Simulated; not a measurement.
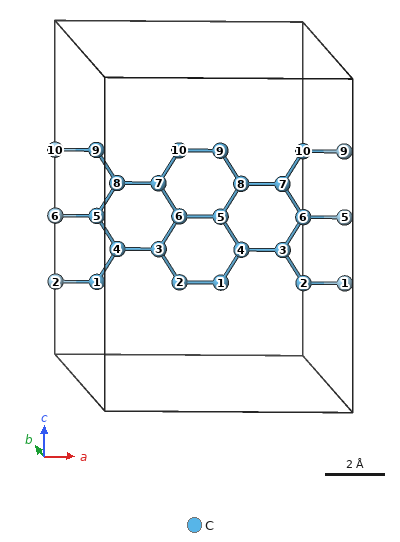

*The input geometry (ball-and-stick view of the 2 repeat of the cell, with the vacuum cut short, seen slightly off an axis; neighbours outside the cell are drawn fainter; atoms are numbered from 1 in the order of the input). An atom can appear more than once, as a periodic image.*

Geometry relaxation, with input and output: C (part 1 of 3)

- system: C (slab, 10 atoms in the cell)
- method: DFT PBE, scalar-relativistic, plane waves, PAW, PAW set soft_1, no spin polarisation

The structure derives from a Materials Project entry. The input holds or restrains some coordinates. Forces given for the steps count only the free coordinates. Figures and captions count atoms from 1; the log counts them from 0 in places.

**Input file**
```yaml
crystal:
  lattice:
    - [4.2718357703, 0.0, 0.0]
    - [-2.1359178851, 8.6110540208, 0.0]
    - [0.0, 0.0, 18.8818478313]
  atoms:
    - { symbol: C, position: [0.1564123854, 0.9794914374, 0.370726428] }
    - { symbol: C, position: [0.823079052, 0.9794914374, 0.370726428] }
    - { symbol: C, position: [0.6461581041, 0.9589828748, 0.435363214] }
    - { symbol: C, position: [0.3128247707, 0.9589828748, 0.435363214] }
    - { symbol: C, position: [0.1359038228, 0.9384743122, 0.5] }
    - { symbol: C, position: [0.8025704895, 0.9384743122, 0.5] }
    - { symbol: C, position: [0.6256495415, 0.9179657496, 0.564636786] }
    - { symbol: C, position: [0.2923162082, 0.9179657496, 0.564636786] }
    - { symbol: C, position: [0.1153952602, 0.8974571871, 0.629273572] }
    - { symbol: C, position: [0.7820619269, 0.8974571871, 0.629273572] }
basis:
  ecutwfc: 420
kpoints:
  mp_grid: { grid: [7, 4, 1] }
hamiltonian:
  xc: pbe
  pseudopotentials: { kind: paw, paw: { folder: soft_1 } }
scf:
  occupations: { method: gaussian, width: 0.1 }
output:
  forces: true
  eigenvalues: true
  write_density: true
  write_potential: true
  elf: true
  volumetric_format: npy
relax:
  adjacent_minimum: "off"
  f_tol: 0.03
  max_steps: 50
  constraints: [{ sites: [0, 1, 2, 3] }]
efield:
  axis: 3
  dipole_correction: true
  ramp_width: 0.04
```

Hardware: 1 thread of Arm Neoverse V2, 24 GiB of memory available, shared host.

Launch command:
```bash
dft run input.yaml --threads 1 --pin off --max-ram 3072MiB --backend cpu --events-out ev --progress --plain --runs-dir out
```

**What the program printed**
```
Warning: crystal.symmetry: narrowed to the stabiliser of the k-point mesh — unitary ops 2 → 1; excluded 1 operation that carries a point of the 7×4×1 mesh (shift [0, 0, 0]) off the mesh (the run samples exactly the mesh kpoints.mp_grid names, as under crystal.symmetry.detect: false, and its converged state has the mesh's symmetry, not the crystal's; ε∞, the Born charges and the force constants of a linear response (`dielectric:` by the response, `phonons.method: dfpt`) are averaged over those of the crystal's operations that the state keeps within a tolerance, where `mesh_tensors`, `unaveraged_element` or `gamma_mean_max_change_ev_ang2` stands beside them; a row that `dielectric.field_direction` solves alone is averaged likewise, with nothing beside; a Γ-centred mesh of equal divisions is mapped onto itself by every operation and keeps the whole group, as does a half-shifted one under kpoints.further_shifts: images)
Engine: dft, aarch64-unknown-linux-gnu
Pseudopotentials: kind: paw
Pseudopotential: C, paw, valence charge 4, recommended cutoff 420 eV (normal), [file]
Functional definition: PBE
  parameter kappa = 0.804
  parameter beta = 0.06672455060314922
  exchange = pbe_x(kappa = kappa, mu = beta*pi^2/3)
  correlation = pbe_c(beta = beta)
Crystal: 10 atoms, lattice volume = 694.569 Å³
Basis set: ecut = 420 eV, 13549 PW (Γ), exchange–correlation on 60×120×256 points (8 copies of the dense FFT grid, shifted against one another)
Bands: 30, of which v1, the nominal top of the filled ones, is band 20 counted from 1 (19 counted from 0)
Symmetry: 1 space group operations
k-points: 15 of 28 (time reversal used)
Non-local potential: C, projectors of the file, l = 0: 2, l = 1: 2, l = 2: 1
PAW form: soft (Blöchl's): semilocal exchange-correlation on the pseudo side does not see the compensation charge
PAW one-centre angular grid: C, 110 points (default); XC on 64 Gauss nodes
Initial density: superposition of atomic densities (neutral atoms: chi_scale 0, normalization atom)
Initial wavefunctions: pseudopotential atomic-orbital guess
Functional: x = pbe(κ = 0.804, μ = 0.2195149727645171), c = pbe(β = 0.06672455060314922)
SCF iter   1: F=—  HF=-2504.003470 eV  |F-HF|=—  |Δ(HF+E_count)|=         —  Δρ=4.31e-2  dr2=1.30e1  ethr=3.10e-3  p=0.000 e·Å  D=7.30e-15 V/Å  ΔV_dip=-0.00 eV  dr2_dipole=2.41e-8  V_vac-E_F(+/−)=8.42/8.42 eV  ⟨swp⟩=8.7  Hψ=2591  notcnv=0  defer=10
efield: sawtooth ramp at fractional position 0.9800 (placed from the atoms, in the widest stretch of the axis that holds none; the zero of the levels goes with the place), width 0.0400; the density the first Hamiltonian is built on has a dipole p = 0.000 e·Å; the dipole correction subtracts the counter field D = 7.30e-15 V/Å, which shifts the + side's vacuum level by -0.00 eV against the − side's; the planar-averaged density in the ramp window peaks in size at 2.3e-7 e/Å³
preconditioner: auto → LDOS  [metal: Δε(μ)=0.000 eV  Ē_g=12.962 eV  σ=0.100 eV  W_gap=0.00  n_scr=58 (ndim 8)  ℏωp=8.7 eV  f_vac=0.760  D(μ)=3.22/eV (n_scr^D=10)  β→1.0]
SCF iter   2: F=—  HF=-2499.437597 eV  |F-HF|=—  |Δ(HF+E_count)|=    4.57e0  Δρ=1.73e-2  dr2=1.99e0  ethr=3.10e-3  p=0.001 e·Å  D=3.41e-4 V/Å  ΔV_dip=-0.01 eV  dr2_dipole=7.40e-6  V_vac-E_F(+/−)=6.16/6.16 eV  ⟨swp⟩=3.2  Hψ=1223  notcnv=0  defer=70
SCF iter   3: F=—  HF=-2498.959351 eV  |F-HF|=—  |Δ(HF+E_count)|=   4.78e-1  Δρ=4.77e-3  dr2=4.70e-1  ethr=3.10e-3  p=0.000 e·Å  D=4.21e-5 V/Å  ΔV_dip=-0.00 eV  dr2_dipole=5.25e-7  V_vac-E_F(+/−)=6.56/6.56 eV  ⟨swp⟩=2.3  Hψ=945  notcnv=0  defer=74
SCF iter   4: F=—  HF=-2498.894882 eV  |F-HF|=—  |Δ(HF+E_count)|=   6.45e-2  Δρ=2.83e-3  dr2=8.65e-2  ethr=1.18e-3  p=0.000 e·Å  D=2.81e-5 V/Å  ΔV_dip=-0.00 eV  dr2_dipole=1.11e-8  V_vac-E_F(+/−)=6.43/6.43 eV  ⟨swp⟩=2.1  Hψ=677  notcnv=0  defer=74
SCF iter   5: F=—  HF=-2498.878943 eV  |F-HF|=—  |Δ(HF+E_count)|=   1.59e-2  Δρ=1.15e-3  dr2=1.28e-2  ethr=2.16e-4  p=0.000 e·Å  D=2.85e-5 V/Å  ΔV_dip=-0.00 eV  dr2_dipole=3.09e-9  V_vac-E_F(+/−)=6.34/6.34 eV  ⟨swp⟩=2.5  Hψ=823  notcnv=0  defer=70
SCF iter   6: F=—  HF=-2498.876922 eV  |F-HF|=—  |Δ(HF+E_count)|=   2.02e-3  Δρ=3.04e-4  dr2=1.11e-3  ethr=3.20e-5  p=0.000 e·Å  D=1.18e-5 V/Å  ΔV_dip=-0.00 eV  dr2_dipole=7.43e-9  V_vac-E_F(+/−)=6.31/6.31 eV  ⟨swp⟩=2.3  Hψ=653  notcnv=0  defer=70
SCF iter   7: F=—  HF=-2498.877013 eV  |F-HF|=—  |Δ(HF+E_count)|=   9.15e-5  Δρ=7.54e-5  dr2=6.60e-5  ethr=2.76e-6  p=-0.000 e·Å  D=-1.65e-6 V/Å  ΔV_dip=0.00 eV  dr2_dipole=4.36e-9  V_vac-E_F(+/−)=6.31/6.31 eV  ⟨swp⟩=2.6  Hψ=638  notcnv=0  defer=70
SCF iter   8: F=-2498.877048 eV  HF=-2498.877046 eV  |F-HF|=1.44e-6  |Δ(HF+E_count)|=   3.30e-5  Δρ=1.91e-5  dr2=2.92e-6  ethr=5.63e-8  p=0.000 e·Å  D=1.50e-6 V/Å  ΔV_dip=-0.00 eV  dr2_dipole=1.16e-9  V_vac-E_F(+/−)=6.31/6.31 eV  ⟨swp⟩=28.3  Hψ=6102  notcnv=0
SCF 1 converged in 8 iterations: F = -2498.877048 eV  dr2 = 2.92e-6
  greatest PAW one-centre occupation: 0.676 electrons in one spin orbital (limit 2), on the C atom at site 6 (counted from 0), in its partial waves of l = 0
relax step   1: F+E_penalty+E_count = -2498.87704766 eV  Δ(F+E_penalty+E_count) = +0.000e0 eV  max|allowed force component| = 6.747e0 eV/Å  Δτ_max = 0.0000 Å  (8 SCF iters, dr2 threshold 2.25e-5 eV, accepted)
Initial density: handed on by an earlier stage of this run
Initial wavefunctions: those handed on with the density
iter 1 solved again at ethr=6.55e-4 eV; its pass at ethr=3.10e-3 eV (dr2=2.62e-1 eV) is discarded
SCF iter   1: F=—  HF=-2499.701928 eV  |F-HF|=—  |Δ(HF+E_count)|=         —  Δρ=5.80e-3  dr2=2.58e-1  ethr=6.55e-4  p=0.000 e·Å  D=1.50e-6 V/Å  ΔV_dip=-0.00 eV  dr2_dipole=1.25e-2  V_vac-E_F(+/−)=6.23/6.23 eV  ⟨swp⟩=1.0  Hψ=1675  notcnv=0  defer=72
efield: sawtooth ramp at fractional position 0.9800 (handed on by an earlier solve), width 0.0400; the density the first Hamiltonian is built on has a dipole p = 0.000 e·Å; the dipole correction subtracts the counter field D = 1.50e-6 V/Å, which shifts the + side's vacuum level by -0.00 eV against the − side's; the planar-averaged density in the ramp window peaks in size at 5.2e-7 e/Å³
preconditioner: auto → LDOS  [insulator: Δε(μ)=0.510 eV  Ē_g=12.233 eV  σ=0.100 eV  W_gap=0.50  n_scr=58 (ndim 8)  ℏωp=8.9 eV  f_vac=0.782  D(μ)=3.26/eV (n_scr^D=10)  ε∞_Penn≈1.5  β→1.0]
SCF iter   2: F=—  HF=-2499.680443 eV  |F-HF|=—  |Δ(HF+E_count)|=   2.15e-2  Δρ=4.61e-3  dr2=3.04e-1  ethr=6.45e-4  p=0.054 e·Å  D=1.42e-2 V/Å  ΔV_dip=-0.27 eV  dr2_dipole=2.39e-2  V_vac-E_F(+/−)=5.93/6.20 eV  ⟨swp⟩=3.3  Hψ=880  notcnv=0  defer=72
SCF iter   3: F=—  HF=-2499.608985 eV  |F-HF|=—  |Δ(HF+E_count)|=   7.15e-2  Δρ=9.18e-4  dr2=2.82e-2  ethr=6.45e-4  p=0.049 e·Å  D=1.27e-2 V/Å  ΔV_dip=-0.24 eV  dr2_dipole=7.18e-3  V_vac-E_F(+/−)=5.99/6.23 eV  ⟨swp⟩=2.0  Hψ=843  notcnv=0  defer=77
SCF iter   4: F=—  HF=-2499.606033 eV  |F-HF|=—  |Δ(HF+E_count)|=   2.95e-3  Δρ=4.66e-4  dr2=4.15e-3  ethr=7.05e-5  p=0.073 e·Å  D=1.90e-2 V/Å  ΔV_dip=-0.36 eV  dr2_dipole=8.84e-4  V_vac-E_F(+/−)=5.89/6.25 eV  ⟨swp⟩=1.9  Hψ=467  notcnv=0  defer=77
SCF iter   5: F=—  HF=-2499.605607 eV  |F-HF|=—  |Δ(HF+E_count)|=   4.26e-4  Δρ=1.77e-4  dr2=5.48e-4  ethr=1.04e-5  p=0.080 e·Å  D=2.09e-2 V/Å  ΔV_dip=-0.39 eV  dr2_dipole=7.08e-5  V_vac-E_F(+/−)=5.87/6.26 eV  ⟨swp⟩=2.5  Hψ=628  notcnv=0  defer=77
SCF iter   6: F=—  HF=-2499.605578 eV  |F-HF|=—  |Δ(HF+E_count)|=   2.93e-5  Δρ=1.18e-4  dr2=1.89e-4  ethr=1.37e-6  p=0.081 e·Å  D=2.12e-2 V/Å  ΔV_dip=-0.40 eV  dr2_dipole=1.82e-5  V_vac-E_F(+/−)=5.87/6.26 eV  ⟨swp⟩=2.0  Hψ=639  notcnv=0  defer=77
SCF iter   7: F=-2499.605537 eV  HF=-2499.605551 eV  |F-HF|=1.46e-5  |Δ(HF+E_count)|=   2.67e-5  Δρ=5.04e-5  dr2=3.01e-5  ethr=2.50e-7  p=0.082 e·Å  D=2.13e-2 V/Å  ΔV_dip=-0.40 eV  dr2_dipole=2.18e-6  V_vac-E_F(+/−)=5.86/6.27 eV  ⟨swp⟩=22.4  Hψ=5262  notcnv=0
SCF 2 converged in 7 iterations: F = -2499.605537 eV  dr2 = 3.01e-5
  greatest PAW one-centre occupation: 0.676 electrons in one spin orbital (limit 2), on the C atom at site 4 (counted from 0), in its partial waves of l = 0
relax step   2: F+E_penalty+E_count = -2499.60553665 eV  Δ(F+E_penalty+E_count) = -7.285e-1 eV  max|allowed force component| = 4.059e0 eV/Å  Δτ_max = 0.0722 Å  (7 SCF iters, dr2 threshold 1.00e-4 eV, accepted)
iter 1 solved again at ethr=1.81e-3 eV; its pass at ethr=3.10e-3 eV (dr2=7.25e-1 eV) is discarded
SCF iter   1: F=—  HF=-2499.738275 eV  |F-HF|=—  |Δ(HF+E_count)|=         —  Δρ=1.10e-2  dr2=7.35e-1  ethr=1.81e-3  p=0.082 e·Å  D=2.13e-2 V/Å  ΔV_dip=-0.40 eV  dr2_dipole=2.98e-3  V_vac-E_F(+/−)=5.73/6.13 eV  ⟨swp⟩=1.0  Hψ=2124  notcnv=0  defer=48
efield: sawtooth ramp at fractional position 0.9800 (handed on by an earlier solve), width 0.0400; the density the first Hamiltonian is built on has a dipole p = 0.082 e·Å; the dipole correction subtracts the counter field D = 2.13e-2 V/Å, which shifts the + side's vacuum level by -0.40 eV against the − side's; the planar-averaged density in the ramp window peaks in size at 4.1e-7 e/Å³
preconditioner: auto → LDOS  [insulator: Δε(μ)=0.480 eV  Ē_g=12.563 eV  σ=0.100 eV  W_gap=0.50  n_scr=58 (ndim 8)  ℏωp=8.9 eV  f_vac=0.786  D(μ)=3.24/eV (n_scr^D=10)  ε∞_Penn≈1.5  β→1.0]
SCF iter   2: F=—  HF=-2499.721551 eV  |F-HF|=—  |Δ(HF+E_count)|=   1.67e-2  Δρ=8.41e-3  dr2=8.05e-1  ethr=1.81e-3  p=0.183 e·Å  D=4.76e-2 V/Å  ΔV_dip=-0.90 eV  dr2_dipole=1.48e-2  V_vac-E_F(+/−)=5.20/6.10 eV  ⟨swp⟩=3.4  Hψ=937  notcnv=0  defer=48
SCF iter   3: F=—  HF=-2499.464349 eV  |F-HF|=—  |Δ(HF+E_count)|=   2.57e-1  Δρ=1.13e-3  dr2=1.67e-2  ethr=1.81e-3  p=0.165 e·Å  D=4.29e-2 V/Å  ΔV_dip=-0.81 eV  dr2_dipole=7.91e-4  V_vac-E_F(+/−)=5.31/6.12 eV  ⟨swp⟩=3.0  Hψ=920  notcnv=0  defer=72
SCF iter   4: F=—  HF=-2499.461397 eV  |F-HF|=—  |Δ(HF+E_count)|=   2.95e-3  Δρ=5.15e-4  dr2=3.12e-3  ethr=4.18e-5  p=0.169 e·Å  D=4.40e-2 V/Å  ΔV_dip=-0.83 eV  dr2_dipole=4.68e-4  V_vac-E_F(+/−)=5.29/6.12 eV  ⟨swp⟩=2.0  Hψ=756  notcnv=0  defer=77
SCF iter   5: F=—  HF=-2499.460983 eV  |F-HF|=—  |Δ(HF+E_count)|=   4.14e-4  Δρ=3.05e-4  dr2=1.53e-3  ethr=7.79e-6  p=0.175 e·Å  D=4.55e-2 V/Å  ΔV_dip=-0.86 eV  dr2_dipole=2.85e-4  V_vac-E_F(+/−)=5.26/6.12 eV  ⟨swp⟩=2.9  Hψ=629  notcnv=0  defer=77
SCF iter   6: F=—  HF=-2499.460784 eV  |F-HF|=—  |Δ(HF+E_count)|=   2.00e-4  Δρ=1.77e-4  dr2=3.50e-4  ethr=3.81e-6  p=0.181 e·Å  D=4.72e-2 V/Å  ΔV_dip=-0.89 eV  dr2_dipole=2.61e-5  V_vac-E_F(+/−)=5.23/6.12 eV  ⟨swp⟩=1.3  Hψ=377  notcnv=0  defer=77
SCF iter   7: F=-2499.460714 eV  HF=-2499.460762 eV  |F-HF|=4.81e-5  |Δ(HF+E_count)|=   2.16e-5  Δρ=9.82e-5  dr2=8.49e-5  ethr=2.50e-7  p=0.184 e·Å  D=4.79e-2 V/Å  ΔV_dip=-0.90 eV  dr2_dipole=3.99e-7  V_vac-E_F(+/−)=5.22/6.12 eV  ⟨swp⟩=21.8  Hψ=4991  notcnv=0
SCF 3 converged in 7 iterations: F = -2499.460714 eV  dr2 = 8.49e-5
  greatest PAW one-centre occupation: 0.707 electrons in one spin orbital (limit 2), on the C atom at site 9 (counted from 0), in its partial waves of l = 0
relax step   3: F+E_penalty+E_count = -2499.46071379 eV  Δ(F+E_penalty+E_count) = +1.448e-1 eV  max|allowed force component| = 8.826e0 eV/Å  Δτ_max = 0.1263 Å  (7 SCF iters, dr2 threshold 1.00e-4 eV, rejected (line search))
iter 1 solved again at ethr=6.83e-4 eV; its pass at ethr=3.10e-3 eV (dr2=2.73e-1 eV) is discarded
SCF iter   1: F=—  HF=-2499.930351 eV  |F-HF|=—  |Δ(HF+E_count)|=         —  Δρ=6.53e-3  dr2=2.70e-1  ethr=6.83e-4  p=0.184 e·Å  D=4.79e-2 V/Å  ΔV_dip=-0.90 eV  dr2_dipole=4.30e-4  V_vac-E_F(+/−)=5.29/6.19 eV  ⟨swp⟩=1.0  Hψ=1741  notcnv=0  defer=73
efield: sawtooth ramp at fractional position 0.9800 (handed on by an earlier solve), width 0.0400; the density the first Hamiltonian is built on has a dipole p = 0.184 e·Å; the dipole correction subtracts the counter field D = 4.79e-2 V/Å, which shifts the + side's vacuum level by -0.90 eV against the − side's; the planar-averaged density in the ramp window peaks in size at 7.7e-7 e/Å³
preconditioner: auto → LDOS  [metal: Δε(μ)=0.000 eV  Ē_g=12.148 eV  σ=0.100 eV  W_gap=0.00  n_scr=58 (ndim 8)  ℏωp=8.9 eV  f_vac=0.786  D(μ)=3.22/eV (n_scr^D=10)  β→1.0]
SCF iter   2: F=—  HF=-2499.916657 eV  |F-HF|=—  |Δ(HF+E_count)|=   1.37e-2  Δρ=4.89e-3  dr2=2.82e-1  ethr=6.74e-4  p=0.146 e·Å  D=3.79e-2 V/Å  ΔV_dip=-0.72 eV  dr2_dipole=8.22e-3  V_vac-E_F(+/−)=5.51/6.22 eV  ⟨swp⟩=3.0  Hψ=862  notcnv=0  defer=73
SCF iter   3: F=—  HF=-2499.831789 eV  |F-HF|=—  |Δ(HF+E_count)|=   8.49e-2  Δρ=5.63e-4  dr2=5.09e-3  ethr=6.74e-4  p=0.152 e·Å  D=3.97e-2 V/Å  ΔV_dip=-0.75 eV  dr2_dipole=9.25e-4  V_vac-E_F(+/−)=5.45/6.20 eV  ⟨swp⟩=2.1  Hψ=878  notcnv=0  defer=74
SCF iter   4: F=—  HF=-2499.831628 eV  |F-HF|=—  |Δ(HF+E_count)|=   1.61e-4  Δρ=3.00e-4  dr2=1.89e-3  ethr=1.27e-5  p=0.147 e·Å  D=3.83e-2 V/Å  ΔV_dip=-0.72 eV  dr2_dipole=4.84e-4  V_vac-E_F(+/−)=5.48/6.20 eV  ⟨swp⟩=2.0  Hψ=616  notcnv=0  defer=74
SCF iter   5: F=—  HF=-2499.831545 eV  |F-HF|=—  |Δ(HF+E_count)|=   8.32e-5  Δρ=2.32e-4  dr2=1.30e-3  ethr=4.73e-6  p=0.144 e·Å  D=3.74e-2 V/Å  ΔV_dip=-0.71 eV  dr2_dipole=3.08e-4  V_vac-E_F(+/−)=5.49/6.20 eV  ⟨swp⟩=2.3  Hψ=561  notcnv=0  defer=74
SCF iter   6: F=—  HF=-2499.831403 eV  |F-HF|=—  |Δ(HF+E_count)|=   1.42e-4  Δρ=1.33e-4  dr2=4.00e-4  ethr=3.24e-6  p=0.140 e·Å  D=3.64e-2 V/Å  ΔV_dip=-0.69 eV  dr2_dipole=9.27e-5  V_vac-E_F(+/−)=5.51/6.20 eV  ⟨swp⟩=2.3  Hψ=557  notcnv=0  defer=74
SCF iter   7: F=—  HF=-2499.831350 eV  |F-HF|=—  |Δ(HF+E_count)|=   5.28e-5  Δρ=6.03e-5  dr2=3.49e-5  ethr=1.00e-6  p=0.136 e·Å  D=3.55e-2 V/Å  ΔV_dip=-0.67 eV  dr2_dipole=3.60e-6  V_vac-E_F(+/−)=5.52/6.19 eV  ⟨swp⟩=1.8  Hψ=496  notcnv=0  defer=74
SCF iter   8: F=—  HF=-2499.831239 eV  |F-HF|=—  |Δ(HF+E_count)|=   1.11e-4  Δρ=2.41e-5  dr2=4.44e-6  ethr=8.72e-8  p=0.136 e·Å  D=3.54e-2 V/Å  ΔV_dip=-0.67 eV  dr2_dipole=6.10e-8  V_vac-E_F(+/−)=5.52/6.19 eV  ⟨swp⟩=2.0  Hψ=613  notcnv=0  defer=74
SCF iter   9: F=—  HF=-2499.831242 eV  |F-HF|=—  |Δ(HF+E_count)|=   3.12e-6  Δρ=8.04e-6  dr2=5.83e-7  ethr=1.11e-8  p=0.136 e·Å  D=3.54e-2 V/Å  ΔV_dip=-0.67 eV  dr2_dipole=2.91e-10  V_vac-E_F(+/−)=5.52/6.19 eV  ⟨swp⟩=2.3  Hψ=564  notcnv=0  defer=74
SCF iter  10: F=-2499.831243 eV  HF=-2499.831243 eV  |F-HF|=1.01e-7  |Δ(HF+E_count)|=   5.57e-7  Δρ=2.62e-6  dr2=5.39e-8  ethr=2.50e-10  p=0.136 e·Å  D=3.54e-2 V/Å  ΔV_dip=-0.67 eV  dr2_dipole=8.55e-11  V_vac-E_F(+/−)=5.52/6.19 eV  ⟨swp⟩=18.7  Hψ=3971  notcnv=0
SCF 4 converged in 10 iterations: F = -2499.831243 eV  dr2 = 5.39e-8
  greatest PAW one-centre occupation: 0.683 electrons in one spin orbital (limit 2), on the C atom at site 9 (counted from 0), in its partial waves of l = 0
relax step   4: F+E_penalty+E_count = -2499.83124265 eV  Δ(F+E_penalty+E_count) = -2.257e-1 eV  max|allowed force component| = 8.497e-1 eV/Å  Δτ_max = 0.0617 Å  (10 SCF iters, accepted)
SCF iter   1: F=—  HF=-2499.837338 eV  |F-HF|=—  |Δ(HF+E_count)|=         —  Δρ=7.06e-4  dr2=3.48e-3  ethr=8.12e-5  p=0.136 e·Å  D=3.54e-2 V/Å  ΔV_dip=-0.67 eV  dr2_dipole=3.71e-5  V_vac-E_F(+/−)=5.51/6.18 eV  ⟨swp⟩=2.0  Hψ=969  notcnv=0  defer=33
efield: sawtooth ramp at fractional position 0.9800 (handed on by an earlier solve), width 0.0400; the density the first Hamiltonian is built on has a dipole p = 0.136 e·Å; the dipole correction subtracts the counter field D = 3.54e-2 V/Å, which shifts the + side's vacuum level by -0.67 eV against the − side's; the planar-averaged density in the ramp window peaks in size at 4.3e-7 e/Å³
preconditioner: auto → LDOS  [metal: Δε(μ)=0.000 eV  Ē_g=12.254 eV  σ=0.100 eV  W_gap=0.00  n_scr=58 (ndim 8)  ℏωp=8.9 eV  f_vac=0.785  D(μ)=3.22/eV (n_scr^D=10)  β→1.0]
SCF iter   2: F=—  HF=-2499.837482 eV  |F-HF|=—  |Δ(HF+E_count)|=   1.44e-4  Δρ=6.28e-4  dr2=4.44e-3  ethr=8.70e-6  p=0.141 e·Å  D=3.67e-2 V/Å  ΔV_dip=-0.69 eV  dr2_dipole=5.37e-5  V_vac-E_F(+/−)=5.49/6.18 eV  ⟨swp⟩=3.1  Hψ=919  notcnv=0  defer=58
SCF iter   3: F=—  HF=-2499.836205 eV  |F-HF|=—  |Δ(HF+E_count)|=   1.28e-3  Δρ=1.24e-4  dr2=1.84e-4  ethr=8.70e-6  p=0.140 e·Å  D=3.66e-2 V/Å  ΔV_dip=-0.69 eV  dr2_dipole=1.36e-5  V_vac-E_F(+/−)=5.49/6.18 eV  ⟨swp⟩=2.5  Hψ=772  notcnv=0  defer=58
SCF iter   4: F=-2499.836137 eV  HF=-2499.836169 eV  |F-HF|=3.29e-5  |Δ(HF+E_count)|=   3.52e-5  Δρ=4.88e-5  dr2=3.69e-5  ethr=1.13e-7  p=0.141 e·Å  D=3.66e-2 V/Å  ΔV_dip=-0.69 eV  dr2_dipole=5.78e-6  V_vac-E_F(+/−)=5.49/6.18 eV  ⟨swp⟩=17.3  Hψ=4473  notcnv=0
SCF 5 converged in 4 iterations: F = -2499.836137 eV  dr2 = 3.69e-5
  greatest PAW one-centre occupation: 0.685 electrons in one spin orbital (limit 2), on the C atom at site 8 (counted from 0), in its partial waves of l = 0
```
